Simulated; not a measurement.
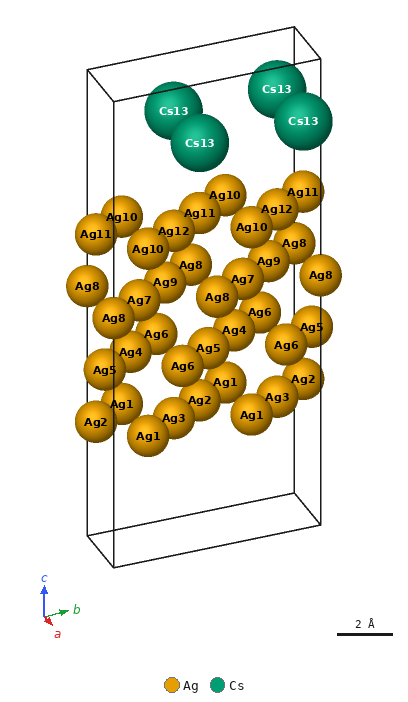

The starting structure (spheres-only view of the 1 × 2 repeat of the cell, with the vacuum cut short, seen slightly off an axis; atoms are numbered from 1 in the order of the input). An atom can appear more than once, as a periodic image.

## CsAg$_{12}$: geometry relaxation (part 1 of 3)

- system: CsAg$_{12}$ (slab, 13 atoms in the cell)
- method: DFT PBE, scalar-relativistic, plane waves, PAW, no spin polarisation

The structure derives from an entry of the Crystallography Open Database. The input holds or restrains some coordinates. Forces given for the steps count only the free coordinates. Figures and captions count atoms from 1; the log counts them from 0 in places.

## The input
```yaml
crystal:
  lattice:
    - [5.0792357021, 0.0, 0.0]
    - [-2.539617851, 4.3987471498, 0.0]
    - [0.0, 0.0, 26.1831240163]
  atoms:
    - { symbol: Ag, position: [0.0, 0.3333333333, 0.3246365863] }
    - { symbol: Ag, position: [0.3333333333, 0.0, 0.3246365863] }
    - { symbol: Ag, position: [0.6666666667, 0.6666666667, 0.3246365863] }
    - { symbol: Ag, position: [0.3333333333, 0.3333333333, 0.4160838357] }
    - { symbol: Ag, position: [0.6666666667, 0.0, 0.4160838357] }
    - { symbol: Ag, position: [0.0, 0.6666666667, 0.4160838357] }
    - { symbol: Ag, position: [0.6666666667, 0.3333333333, 0.5064463554] }
    - { symbol: Ag, position: [0.0, 0.0, 0.5064463554] }
    - { symbol: Ag, position: [0.3333333333, 0.6666666667, 0.5064463554] }
    - { symbol: Ag, position: [0.0, 0.3333333333, 0.5971439336] }
    - { symbol: Ag, position: [0.3333333333, 0.0, 0.5971439336] }
    - { symbol: Ag, position: [0.6666666667, 0.6666666667, 0.5971439336] }
    - { symbol: Cs, position: [0.0, 0.8333333333, 0.7354009268] }
basis:
  ecutwfc: 420
kpoints:
  mp_grid: { grid: [6, 6, 1] }
hamiltonian:
  xc: pbe
scf:
  occupations: { method: gaussian, width: 0.1 }
output:
  forces: true
  eigenvalues: true
  write_density: true
  write_potential: true
  elf: true
  volumetric_format: npy
relax:
  adjacent_minimum: "off"
  f_tol: 0.03
  max_steps: 70
  constraints: [{ sites: [0, 1, 2, 3, 4, 5] }]
efield:
  axis: 3
  dipole_correction: true
```

Hardware: 4 threads of AMD EPYC (Zen 3), 189 GiB of memory available, shared host.

Run as:
```bash
dft run input.yaml --threads 4 --pin off --max-ram 10240MiB --backend cpu --events-out ev --progress --plain --runs-dir out
```

## Log
```
Engine: dft, x86_64-unknown-linux-gnu
Pseudopotentials: kind: paw
Pseudopotential: Ag, paw, valence charge 19, recommended cutoff 420 eV (normal), Ag.paw
Pseudopotential: Cs, paw, valence charge 9, recommended cutoff 420 eV (normal), Cs.paw
Functional definition: PBE
  parameter kappa = 0.804
  parameter beta = 0.06672455060314922
  exchange = pbe_x(kappa = kappa, mu = beta*pi^2/3)
  correlation = pbe_c(beta = beta)
Crystal: 13 atoms, lattice volume = 584.991 Å³
Basis set: ecut = 420 eV, 11541 PW (Γ), exchange–correlation on 72×72×360 points (8 copies of the dense FFT grid, shifted against one another)
Bands: 143, of which v1, the nominal top of the filled ones, is band 119 counted from 1 (118 counted from 0)
Symmetry: 2 space group operations
Space group: Cm (ITA 8), of the structure as read, at distance tolerance 8.4e-5 Å
k-points: 13 of 36 (time reversal used)
Non-local potential: Ag, projectors of the file, l = 0: 3, l = 1: 2, l = 2: 2, l = 3: 1
Non-local potential: Cs, projectors of the file, l = 0: 3, l = 1: 2, l = 2: 2, l = 3: 2
PAW form: soft (Blöchl's): semilocal exchange-correlation on the pseudo side does not see the compensation charge
PAW one-centre angular grid: Ag, 590 points (default); XC on 64 Gauss nodes
PAW one-centre angular grid: Cs, 194 points (default); XC on 64 Gauss nodes
Initial density: superposition of atomic densities (neutral atoms: chi_scale 0, normalization atom), corrected by the library's trained network
Initial wavefunctions: pseudopotential atomic-orbital guess
Functional: x = pbe(κ = 0.804, μ = 0.2195149727645171), c = pbe(β = 0.06672455060314922)
SCF iter   1: F=—  HF=-96756.065777 eV  |F-HF|=—  |Δ(HF+E_count)|=         —  Δρ=1.88e-3  dr2=1.27e0  ethr=1.77e-3  p=0.210 e·Å  D=6.48e-2 V/Å  ΔV_dip=-1.70 eV  dr2_dipole=1.08e0  V_vac-E_F(+/−)=2.70/4.40 eV  ⟨swp⟩=7.1  Hψ=7525  notcnv=0  defer=70
efield: sawtooth ramp at fractional position 0.9800 (placed from the atoms, in the widest stretch of the axis that holds none; the zero of the levels goes with the place), width 0.1000; the density the first Hamiltonian is built on has a dipole p = 0.210 e·Å; the dipole correction subtracts the counter field D = 6.48e-2 V/Å, which shifts the + side's vacuum level by -1.70 eV against the − side's; the planar-averaged density in the ramp window peaks in size at 1.1e-4 e/Å³
preconditioner: auto → LDOS  [insulator: Δε(μ)=0.129 eV  Ē_g=8.419 eV  σ=0.100 eV  W_gap=0.61  n_scr=108 (ndim 8)  ℏωp=18.2 eV  f_vac=0.528  D(μ)=3.27/eV (n_scr^D=8)  ε∞_Penn≈5.7  β→1.0]
SCF iter   2: F=—  HF=-96756.019019 eV  |F-HF|=—  |Δ(HF+E_count)|=   4.68e-2  Δρ=1.36e-3  dr2=3.96e-2  ethr=5.37e-4  p=0.268 e·Å  D=8.29e-2 V/Å  ΔV_dip=-2.17 eV  dr2_dipole=1.87e-3  V_vac-E_F(+/−)=2.35/4.52 eV  ⟨swp⟩=1.8  Hψ=2175  notcnv=0  defer=139
SCF iter   3: F=—  HF=-96756.015393 eV  |F-HF|=—  |Δ(HF+E_count)|=   3.63e-3  Δρ=8.61e-4  dr2=6.61e-3  ethr=1.67e-5  p=0.280 e·Å  D=8.65e-2 V/Å  ΔV_dip=-2.27 eV  dr2_dipole=2.35e-4  V_vac-E_F(+/−)=2.31/4.58 eV  ⟨swp⟩=2.0  Hψ=2505  notcnv=0  defer=139
SCF iter   4: F=—  HF=-96756.014100 eV  |F-HF|=—  |Δ(HF+E_count)|=   1.29e-3  Δρ=3.81e-4  dr2=1.31e-3  ethr=2.79e-6  p=0.282 e·Å  D=8.74e-2 V/Å  ΔV_dip=-2.29 eV  dr2_dipole=2.10e-4  V_vac-E_F(+/−)=2.30/4.59 eV  ⟨swp⟩=2.0  Hψ=2927  notcnv=0  defer=139
SCF iter   5: F=—  HF=-96756.013867 eV  |F-HF|=—  |Δ(HF+E_count)|=   2.34e-4  Δρ=1.04e-4  dr2=1.95e-4  ethr=5.52e-7  p=0.284 e·Å  D=8.80e-2 V/Å  ΔV_dip=-2.30 eV  dr2_dipole=3.49e-5  V_vac-E_F(+/−)=2.29/4.60 eV  ⟨swp⟩=2.1  Hψ=2515  notcnv=0  defer=139
SCF iter   6: F=-96756.013839 eV  HF=-96756.013845 eV  |F-HF|=5.90e-6  |Δ(HF+E_count)|=   2.18e-5  Δρ=3.18e-5  dr2=1.23e-5  ethr=9.49e-9  p=0.286 e·Å  D=8.85e-2 V/Å  ΔV_dip=-2.32 eV  dr2_dipole=9.82e-7  V_vac-E_F(+/−)=2.29/4.61 eV  ⟨swp⟩=20.9  Hψ=18671  notcnv=0
WARN: efield: at this solve's end the planar-averaged density reaches 7.66e-5 e/Å³ inside the ramp window [0.9418, 0.1182] (bound 1e-5 e/Å³); the window's nearer edge stands 5.40 Å from this solve's nearest atom along the axis. Its work functions, free energy, forces, stress, dipole, levels and responses can be off, and this figure does not tell by how much. A short vacuum, a low `basis.ecutwfc` or `basis.ecutrho_ratio` and negative occupations (`scf.occupations.method`) can put density there. See the manual's quickstart, § The vacuum guard
SCF 1 converged in 6 iterations: F = -96756.013839 eV  dr2 = 1.23e-5
  greatest PAW one-centre occupation: 1.000 electrons in one spin orbital (limit 2), on the Ag atom at site 11 (counted from 0), in its partial waves of l = 0
relax step   1: F+E_penalty+E_count = -96756.01383910 eV  Δ(F+E_penalty+E_count) = +0.000e0 eV  max|allowed force component| = 3.264e-1 eV/Å  Δτ_max = 0.0000 Å  (6 SCF iters, dr2 threshold 2.25e-5 eV, accepted)
Initial density: handed on by an earlier stage of this run
Initial wavefunctions: those handed on with the density
iter 1 solved again at ethr=2.63e-6 eV; its pass at ethr=3.10e-3 eV (dr2=6.23e-3 eV) is discarded
SCF iter   1: F=—  HF=-96756.037203 eV  |F-HF|=—  |Δ(HF+E_count)|=         —  Δρ=9.68e-4  dr2=8.16e-3  ethr=2.63e-6  p=0.286 e·Å  D=8.85e-2 V/Å  ΔV_dip=-2.32 eV  dr2_dipole=7.68e-5  V_vac-E_F(+/−)=2.31/4.62 eV  ⟨swp⟩=2.4  Hψ=5453  notcnv=0  defer=220
efield: sawtooth ramp at fractional position 0.9800 (handed on by an earlier solve), width 0.1000; the density the first Hamiltonian is built on has a dipole p = 0.286 e·Å; the dipole correction subtracts the counter field D = 8.85e-2 V/Å, which shifts the + side's vacuum level by -2.32 eV against the − side's; the planar-averaged density in the ramp window peaks in size at 7.7e-5 e/Å³
preconditioner: auto → LDOS  [insulator: Δε(μ)=0.327 eV  Ē_g=8.272 eV  σ=0.100 eV  W_gap=0.74  n_scr=108 (ndim 8)  ℏωp=18.2 eV  f_vac=0.527  D(μ)=5.48/eV (n_scr^D=10)  ε∞_Penn≈5.9  β→1.0]
SCF iter   2: F=—  HF=-96756.036653 eV  |F-HF|=—  |Δ(HF+E_count)|=   5.50e-4  Δρ=7.53e-4  dr2=5.79e-3  ethr=2.63e-6  p=0.288 e·Å  D=8.92e-2 V/Å  ΔV_dip=-2.34 eV  dr2_dipole=2.97e-4  V_vac-E_F(+/−)=2.28/4.62 eV  ⟨swp⟩=2.0  Hψ=3074  notcnv=0  defer=220
SCF iter   3: F=—  HF=-96756.035410 eV  |F-HF|=—  |Δ(HF+E_count)|=   1.24e-3  Δρ=2.06e-4  dr2=9.77e-4  ethr=2.44e-6  p=0.289 e·Å  D=8.93e-2 V/Å  ΔV_dip=-2.34 eV  dr2_dipole=6.55e-6  V_vac-E_F(+/−)=2.28/4.62 eV  ⟨swp⟩=2.0  Hψ=2781  notcnv=0  defer=220
SCF iter   4: F=—  HF=-96756.035419 eV  |F-HF|=—  |Δ(HF+E_count)|=   8.29e-6  Δρ=2.27e-4  dr2=3.21e-4  ethr=4.12e-7  p=0.289 e·Å  D=8.95e-2 V/Å  ΔV_dip=-2.34 eV  dr2_dipole=6.00e-6  V_vac-E_F(+/−)=2.27/4.62 eV  ⟨swp⟩=2.0  Hψ=3074  notcnv=0  defer=220
SCF iter   5: F=—  HF=-96756.035337 eV  |F-HF|=—  |Δ(HF+E_count)|=   8.11e-5  Δρ=3.03e-5  dr2=1.14e-5  ethr=1.35e-7  p=0.290 e·Å  D=8.96e-2 V/Å  ΔV_dip=-2.35 eV  dr2_dipole=1.22e-6  V_vac-E_F(+/−)=2.27/4.62 eV  ⟨swp⟩=2.0  Hψ=3074  notcnv=0  defer=220
SCF iter   6: F=-96756.035336 eV  HF=-96756.035338 eV  |F-HF|=1.51e-6  |Δ(HF+E_count)|=   3.12e-7  Δρ=1.04e-5  dr2=1.71e-6  ethr=2.81e-9  p=0.290 e·Å  D=8.96e-2 V/Å  ΔV_dip=-2.35 eV  dr2_dipole=3.58e-7  V_vac-E_F(+/−)=2.27/4.62 eV  ⟨swp⟩=19.7  Hψ=16273  notcnv=0
WARN: efield: at this solve's end the planar-averaged density reaches 7.65e-5 e/Å³ inside the ramp window [0.9418, 0.1182] (bound 1e-5 e/Å³); the window's nearer edge stands 5.40 Å from this solve's nearest atom along the axis. Its work functions, free energy, forces, stress, dipole, levels and responses can be off, and this figure does not tell by how much. A short vacuum, a low `basis.ecutwfc` or `basis.ecutrho_ratio` and negative occupations (`scf.occupations.method`) can put density there. See the manual's quickstart, § The vacuum guard
SCF 2 converged in 6 iterations: F = -96756.035336 eV  dr2 = 1.71e-6
relax step   2: F+E_penalty+E_count = -96756.03533623 eV  Δ(F+E_penalty+E_count) = -2.150e-2 eV  max|allowed force component| = 3.158e-1 eV/Å  Δτ_max = 0.0596 Å  (6 SCF iters, dr2 threshold 6.66e-6 eV, accepted)
SCF iter   1: F=—  HF=-96756.094860 eV  |F-HF|=—  |Δ(HF+E_count)|=         —  Δρ=1.01e-3  dr2=3.88e-2  ethr=1.70e-4  p=0.290 e·Å  D=8.96e-2 V/Å  ΔV_dip=-2.35 eV  dr2_dipole=1.42e-2  V_vac-E_F(+/−)=2.26/4.61 eV  ⟨swp⟩=5.5  Hψ=4166  notcnv=0  defer=191
efield: sawtooth ramp at fractional position 0.9800 (handed on by an earlier solve), width 0.1000; the density the first Hamiltonian is built on has a dipole p = 0.290 e·Å; the dipole correction subtracts the counter field D = 8.96e-2 V/Å, which shifts the + side's vacuum level by -2.35 eV against the − side's; the planar-averaged density in the ramp window peaks in size at 7.6e-5 e/Å³
preconditioner: auto → LDOS  [insulator: Δε(μ)=0.271 eV  Ē_g=8.284 eV  σ=0.100 eV  W_gap=0.50  n_scr=108 (ndim 8)  ℏωp=18.2 eV  f_vac=0.527  D(μ)=4.71/eV (n_scr^D=10)  ε∞_Penn≈5.8  β→1.0]
SCF iter   2: F=—  HF=-96756.093074 eV  |F-HF|=—  |Δ(HF+E_count)|=   1.79e-3  Δρ=6.46e-4  dr2=1.83e-2  ethr=1.64e-5  p=0.296 e·Å  D=9.16e-2 V/Å  ΔV_dip=-2.40 eV  dr2_dipole=1.00e-2  V_vac-E_F(+/−)=2.20/4.60 eV  ⟨swp⟩=2.0  Hψ=3114  notcnv=0  defer=203
SCF iter   3: F=—  HF=-96756.093156 eV  |F-HF|=—  |Δ(HF+E_count)|=   8.20e-5  Δρ=7.29e-4  dr2=9.02e-3  ethr=7.72e-6  p=0.300 e·Å  D=9.27e-2 V/Å  ΔV_dip=-2.43 eV  dr2_dipole=2.43e-3  V_vac-E_F(+/−)=2.17/4.60 eV  ⟨swp⟩=2.0  Hψ=2546  notcnv=0  defer=203
SCF iter   4: F=—  HF=-96756.091698 eV  |F-HF|=—  |Δ(HF+E_count)|=   1.46e-3  Δρ=2.00e-4  dr2=9.03e-4  ethr=3.80e-6  p=0.301 e·Å  D=9.33e-2 V/Å  ΔV_dip=-2.44 eV  dr2_dipole=4.38e-4  V_vac-E_F(+/−)=2.16/4.60 eV  ⟨swp⟩=2.0  Hψ=2494  notcnv=0  defer=203
SCF iter   5: F=—  HF=-96756.091331 eV  |F-HF|=—  |Δ(HF+E_count)|=   3.67e-4  Δρ=4.63e-5  dr2=1.12e-4  ethr=3.81e-7  p=0.302 e·Å  D=9.35e-2 V/Å  ΔV_dip=-2.45 eV  dr2_dipole=9.24e-5  V_vac-E_F(+/−)=2.16/4.61 eV  ⟨swp⟩=2.0  Hψ=2538  notcnv=0  defer=203
SCF iter   6: F=—  HF=-96756.091326 eV  |F-HF|=—  |Δ(HF+E_count)|=   5.10e-6  Δρ=1.88e-5  dr2=1.31e-5  ethr=4.72e-8  p=0.302 e·Å  D=9.36e-2 V/Å  ΔV_dip=-2.45 eV  dr2_dipole=8.59e-6  V_vac-E_F(+/−)=2.16/4.61 eV  ⟨swp⟩=2.0  Hψ=2399  notcnv=0  defer=203
SCF iter   7: F=-96756.091324 eV  HF=-96756.091326 eV  |F-HF|=1.09e-6  |Δ(HF+E_count)|=   1.76e-7  Δρ=6.93e-6  dr2=1.63e-6  ethr=2.63e-9  p=0.303 e·Å  D=9.36e-2 V/Å  ΔV_dip=-2.45 eV  dr2_dipole=4.66e-7  V_vac-E_F(+/−)=2.16/4.61 eV  ⟨swp⟩=19.5  Hψ=15786  notcnv=0
WARN: efield: at this solve's end the planar-averaged density reaches 6.06e-5 e/Å³ inside the ramp window [0.9418, 0.1182] (bound 1e-5 e/Å³); the window's nearer edge stands 5.40 Å from this solve's nearest atom along the axis. Its work functions, free energy, forces, stress, dipole, levels and responses can be off, and this figure does not tell by how much. A short vacuum, a low `basis.ecutwfc` or `basis.ecutrho_ratio` and negative occupations (`scf.occupations.method`) can put density there. See the manual's quickstart, § The vacuum guard
SCF 3 converged in 7 iterations: F = -96756.091324 eV  dr2 = 1.63e-6
relax step   3: F+E_penalty+E_count = -96756.09132449 eV  Δ(F+E_penalty+E_count) = -5.599e-2 eV  max|allowed force component| = 1.944e-1 eV/Å  Δτ_max = 0.1962 Å  (7 SCF iters, dr2 threshold 6.23e-6 eV, accepted)
```

Cost: the PBE relaxation behind this (13 atoms in its input) needed 5.6 min of wall time on 4 threads of AMD EPYC (Zen 3). The machine was shared with other jobs. The program was a development build.
